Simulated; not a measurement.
**AlH₃O (triplet): correlated methods under varied settings at distance Al1–H4 along a hydrogen transfer = 2.012 Å**

What do other methods, bases and active spaces give for AlH₃O (triplet) at this geometry, and how long do they take?

Computed with an electronic-structure code, Gaussian basis. Level: the settings change from run to run.

### Step 1. The system

The geometry derives from fragments relaxed apart (PBE0/def2-TZVP) and kept rigid, so it is no stationary point. A hydrogen atom is moved between rigid fragments.

5 atoms, charge 0, spin multiplicity 3.

Atoms are counted from 1 here; the program's logs count them from 0.

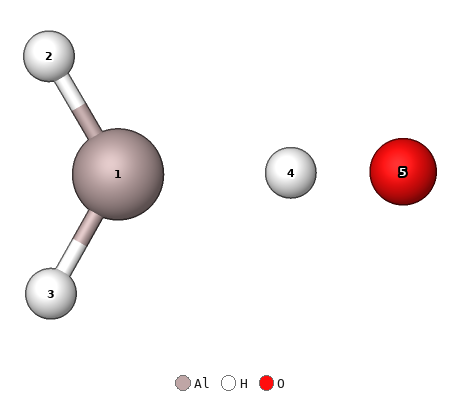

The structure; aluminium light grey, hydrogen white, oxygen red; atoms are numbered from 1 in the order of the file.

### Step 2. CISD/STO-3G

The input, in.yaml:

```yaml
crystal:
  periodic: [false, false, false]
  atoms:
    - {symbol: Al, position_ang: [-1.164304, 0.000000, 0.000000]}
    - {symbol: H, position_ang: [-1.957228, 1.373384, 0.000000]}
    - {symbol: H, position_ang: [-1.957228, -1.373384, 0.000000]}
    - {symbol: H, position_ang: [0.847696, 0.000000, 0.000000]}
    - {symbol: O, position_ang: [2.156696, 0.000000, 0.000000]}
basis:
  gaussian: {orbitals: STO-3G}
magnetization: {spin_polarized: false, initial_magnetization: 2}
hamiltonian: {pseudopotentials: {relativity: scalar}}
correlation: {active_space: {ras: {orbitals: [5, 2, 4], electrons: 12, max_holes: 2, max_particles: 2}, fixed_orbitals: true}}
scf: {lower_state_search: full}
output: {forces: true}
```

The run is started by

```sh
dft run in.yaml --threads 1 --pin off --events-out ev --progress --plain --max-ram 2393MiB
```

Log, shortened:

```text
Functional definition: HF
  name "HF"
  cite "Fock, Z. Phys. 61, 126 (1930) doi:10.1007/BF01340294"
  parent pbe
[...]
195 factors; integrals over basis functions are off by at most 3.3e-5 eV
[...]
mean field -8565.80621807 eV, -314.7875724020 hartree, gradient 1.1e-6 eV, S^2 2.000000; 17 other end points of the search recorded, 0 dependent functions left out
reference -8565.80621807 eV, -314.7875724020 hartree; 13, 11 occupied and 4, 6 virtual orbitals, 195 factors
state -8568.21668847 eV, -314.8761555555 hartree
[...]
Total energy: -8568.21668847 eV, -314.8761555555 hartree
Relativity: scalar
Atom 0 at    -1.164304     0.000000     0.000000 Å, force     0.819063     0.000000    -0.000000 eV/Å
Atom 1 at    -1.957228     1.373384     0.000000 Å, force     0.644960    -1.356467     0.000000 eV/Å
Atom 2 at    -1.957228    -1.373384     0.000000 Å, force     0.644960     1.356467     0.000000 eV/Å
Atom 3 at     0.847696     0.000000     0.000000 Å, force    -0.599201    -0.000000    -0.000000 eV/Å
Atom 4 at     2.156696     0.000000     0.000000 Å, force    -1.509783     0.000000     0.000000 eV/Å
Dipole moment:    -0.114720     0.000000     0.000000 e Å
```

Run time: 0.75 s. Hardware: 1 thread of Arm Neoverse V1, shared host.

From the report: 1,096 determinants.

### Step 3. CASSCF(8,5)/6-31G*

The input, in.yaml:

```yaml
crystal:
  periodic: [false, false, false]
  atoms:
    - {symbol: Al, position_ang: [-1.164304, 0.000000, 0.000000]}
    - {symbol: H, position_ang: [-1.957228, 1.373384, 0.000000]}
    - {symbol: H, position_ang: [-1.957228, -1.373384, 0.000000]}
    - {symbol: H, position_ang: [0.847696, 0.000000, 0.000000]}
    - {symbol: O, position_ang: [2.156696, 0.000000, 0.000000]}
basis:
  gaussian: {orbitals: "6-31G*"}
magnetization: {spin_polarized: false, initial_magnetization: 2}
correlation: {active_space: {window: {electrons: 8, orbitals: 5}}}
output: {forces: true}
```

The command is unchanged.

Log, shortened:

```text
Functional definition: HF
  name "HF"
  cite "Fock, Z. Phys. 61, 126 (1930) doi:10.1007/BF01340294"
  parent pbe
[...]
386 factors; integrals over basis functions are off by at most 1.1e-3 eV
[...]
mean field -8662.38248547 eV, -318.3366847675 hartree, gradient 2.7e-6 eV, S^2 2.000000; 14 other end points of the search recorded, 0 dependent functions left out
reference -8662.38248547 eV, -318.3366847675 hartree; 13, 11 occupied and 27, 29 virtual orbitals, 386 factors
state -8662.38254533 eV, -318.3366869670 hartree
[...]
Total energy: -8662.38254533 eV, -318.3366869670 hartree
Atom 0 at    -1.164304     0.000000     0.000000 Å, force     0.665095     0.000000    -0.000000 eV/Å
Atom 1 at    -1.957228     1.373384     0.000000 Å, force     0.162757    -0.018261    -0.000000 eV/Å
Atom 2 at    -1.957228    -1.373384     0.000000 Å, force     0.162757     0.018261     0.000000 eV/Å
Atom 3 at     0.847696     0.000000     0.000000 Å, force     1.136356     0.000000     0.000000 eV/Å
Atom 4 at     2.156696     0.000000     0.000000 Å, force    -2.126965    -0.000000    -0.000000 eV/Å
Dipole moment:    -0.559740     0.000000    -0.000000 e Å
```

It took 7.5 s on 1 thread of Arm Neoverse V1, shared host.

From the report: 25 determinants; active occupations 2.00, 2.00, 2.00, 1.00, 1.00.

### Step 4. BCCD(T) on ROHF/cc-pVDZ

Edit in.yaml of step 3 so:

```diff
@@ -9,5 +9,5 @@
 basis:
-  gaussian: {orbitals: "6-31G*"}
+  gaussian: {orbitals: cc-pVDZ}
 magnetization: {spin_polarized: false, initial_magnetization: 2}
-correlation: {active_space: {window: {electrons: 8, orbitals: 5}}}
-output: {forces: true}
+correlation: {method: bccd_t, electrons: outside_noble_gas}
+scf: {lower_state_search: light}
```

The command is unchanged.

Log, shortened:

```text
Functional definition: HF
  name "HF"
  cite "Fock, Z. Phys. 61, 126 (1930) doi:10.1007/BF01340294"
  parent pbe
[...]
439 factors; integrals over basis functions are off by at most 1.4e-3 eV
[...]
mean field -8663.06892636 eV, -318.3619110048 hartree, gradient 9.7e-6 eV, S^2 2.000000; 18 other end points of the search recorded, 0 dependent functions left out
[...]
determinant -8663.06892636 eV, -318.3619110048 hartree, with singles and doubles -8670.24073774 eV, -318.6254702116 hartree
determinant -8663.06755443 eV, -318.3618605871 hartree, with singles and doubles -8670.24228339 eV, -318.6255270132 hartree
determinant -8661.75168984 eV, -318.3135034555 hartree, with singles and doubles -8668.14435755 eV, -318.5484296606 hartree
determinant -8660.11222218 eV, -318.2532541301 hartree, with singles and doubles -8667.73871605 eV, -318.5335226106 hartree
determinant -8660.09633599 eV, -318.2526703236 hartree, with singles and doubles -8667.71824871 eV, -318.5327704496 hartree
determinant -8656.42011854 eV, -318.1175718242 hartree, with singles and doubles -8663.60490935 eV, -318.3816080163 hartree
determinant -8663.06892636 eV, -318.3619110048 hartree, with singles and doubles -8670.24101992 eV, -318.6254805817 hartree
determinant -8663.06755443 eV, -318.3618605871 hartree, with singles and doubles -8670.24235972 eV, -318.6255298185 hartree
6 core orbitals not correlated: weight in the atoms' cores, before any rotation towards them, 1.000 or more for the frozen orbitals, at most 0.000 for the correlated occupied ones
reference -8663.06755443 eV, -318.3618605871 hartree; 7, 5 occupied and 34, 36 virtual orbitals, 439 factors
second order -6.02250102 eV of doubles, -0.23007656 eV of singles
cycle   1  -7.18083771 eV  change   -6.0e-3 eV  update   6.9e-3
[...]
cycle   9  -7.17582543 eV  change   -1.6e-7 eV  update   1.2e-5
perturbative correction -0.12040526 eV, -0.0044248117 hartree
Total energy: -8670.36378511 eV, -318.6299921193 hartree
```

Run time: 12 s. Hardware: 1 thread of Arm Neoverse V1, shared host.

From the report: correlation -7.2962 eV; largest double amplitude 0.05.

### Step 5. BCCD(T) on UHF/6-31G*

Edit in.yaml of step 4 so:

```diff
@@ -9,5 +9,4 @@
 basis:
-  gaussian: {orbitals: cc-pVDZ}
-magnetization: {spin_polarized: false, initial_magnetization: 2}
-correlation: {method: bccd_t, electrons: outside_noble_gas}
-scf: {lower_state_search: light}
+  gaussian: {orbitals: "6-31G*"}
+magnetization: {spin_polarized: true, initial_magnetization: 2}
+correlation: {method: bccd_t, electrons: valence}
```

Launched as before.

Log, shortened:

```text
Functional definition: HF
  name "HF"
  cite "Fock, Z. Phys. 61, 126 (1930) doi:10.1007/BF01340294"
  parent pbe
[...]
386 factors; integrals over basis functions are off by at most 1.1e-3 eV
[...]
mean field -8662.91142069 eV, -318.3561227781 hartree, gradient 1.3e-6 eV, S^2 2.083176; 14 other end points of the search recorded, 0 dependent functions left out
determinant -8662.91142069 eV, -318.3561227781 hartree, with singles and doubles -8668.72444145 eV, -318.5697473509 hartree
determinant -8662.90704984 eV, -318.3559621522 hartree, with singles and doubles -8668.72250520 eV, -318.5696761950 hartree
determinant -8661.20717540 eV, -318.2934929187 hartree, with singles and doubles -8666.46699985 eV, -318.4867879022 hartree
determinant -8659.89357310 eV, -318.2452189246 hartree, with singles and doubles -8666.21801430 eV, -318.4776378521 hartree
determinant -8659.88067276 eV, -318.2447448461 hartree, with singles and doubles -8666.20174042 eV, -318.4770397978 hartree
determinant -8657.82659749 eV, -318.1692589721 hartree, with singles and doubles -8663.63600362 eV, -318.3827507097 hartree
determinant -8662.91142069 eV, -318.3561227781 hartree, with singles and doubles -8668.72850364 eV, -318.5698966336 hartree
determinant -8662.90704984 eV, -318.3559621522 hartree, with singles and doubles -8668.72580529 eV, -318.5697974709 hartree
6 core orbitals not correlated: weight in the atoms' cores, before any rotation towards them, 1.000 or more for the frozen orbitals, at most 0.000 for the correlated occupied ones
reference -8662.91142069 eV, -318.3561227781 hartree; 7, 5 occupied and 27, 29 virtual orbitals, 386 factors
second order -4.77989849 eV of doubles, -0.00000000 eV of singles
cycle   1  -5.80869881 eV  change    8.4e-3 eV  update   1.1e-2
[...]
cycle  10  -5.80724746 eV  change    3.6e-7 eV  update   7.9e-6
perturbative correction -0.10389259 eV, -0.0038179823 hartree
Total energy: -8668.82256074 eV, -318.5733531684 hartree
```

It took 6.5 s on 1 thread of Arm Neoverse V1, shared host.

From the report: ⟨S²⟩ of the determinant 2.083 (pure triplet: 2.00); correlation -5.9111 eV; largest double amplitude 0.05.

### Step 6. All runs side by side

Where basis and cores are those of an earlier UCCSDT(Q)/cc-pVDZ run (-8670.4012 eV), and the state is the same kind, the miss against it is given.

| level | correlated | functions | energy (eV) | from UCCSDT(Q) (meV) | time |
| --- | --- | --- | --- | --- | --- |
| CISD/STO-3G (relativity set) | outside noble gas | 17 | -8568.2167 |  | 0.75 s |
| CASSCF(8,5)/6-31G* |  | 40 | -8662.3825 |  | 7.5 s |
| BCCD(T) on ROHF/cc-pVDZ | outside noble gas | 47 | -8670.3638 | 37.4 | 12 s |
| BCCD(T) on UHF/6-31G* | valence | 40 | -8668.8226 |  | 6.5 s |

### Step 7. Summary of results

| quantity | value |
| --- | --- |
| runs | 4 |
| quickest | CISD/STO-3G (relativity set), 0.75 s |
| slowest | BCCD(T) on ROHF/cc-pVDZ, 12 s |

What this shows: Total energies in different bases, with other cores or another treatment of relativity can't be set against each other. BCCD(T) on ROHF/cc-pVDZ took 15 times as long as CISD/STO-3G (relativity set); the jobs differ in more than the method.
